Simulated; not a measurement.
# The band structure of KCrO₂ by spin

KCrO₂ (space group R3̄m, No. 166), with a = 3.068 Å and c = 17.635 Å. A PBEsol+U calculation by the program (a plane-wave cutoff of 420 eV and 9 × 9 × 9 k-points). The cell of 4 atoms carries a moment of 3.00 μB. Zero is the Fermi level, the same for both spins.

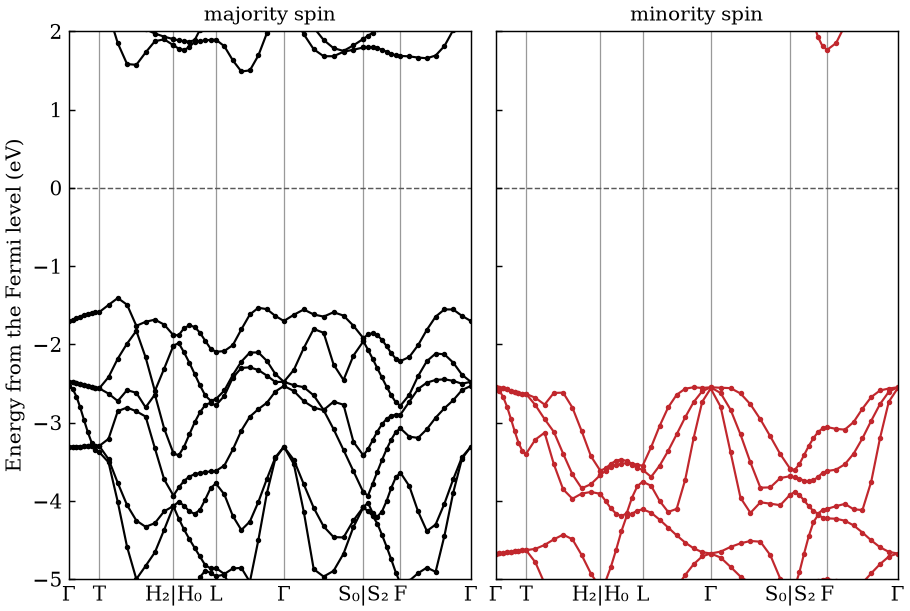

The majority spin has a gap of 2.90 eV at the Fermi level on these lines, from −1.41 to 1.49 eV. The minority spin has a gap of 4.31 eV at the Fermi level on these lines, from −2.55 to 1.76 eV. The bands are those of this one magnetic state; whether another order of the moments lies lower isn't tested here.

Wall times of the underlying runs (PBEsol+U, spin-polarised, KCrO2, 4 atoms, k-mesh 9×9×9, cutoff 420 eV), all on 2 threads of Intel Xeon Platinum 8559C (Emerald Rapids), shared host:

| run | dense mesh | wall time |
| --- | --- | --- |
| cell relaxation | – | 16 s |
| SCF, dense-mesh levels and bands, from a saved state | 18×18×18 | 17 s |
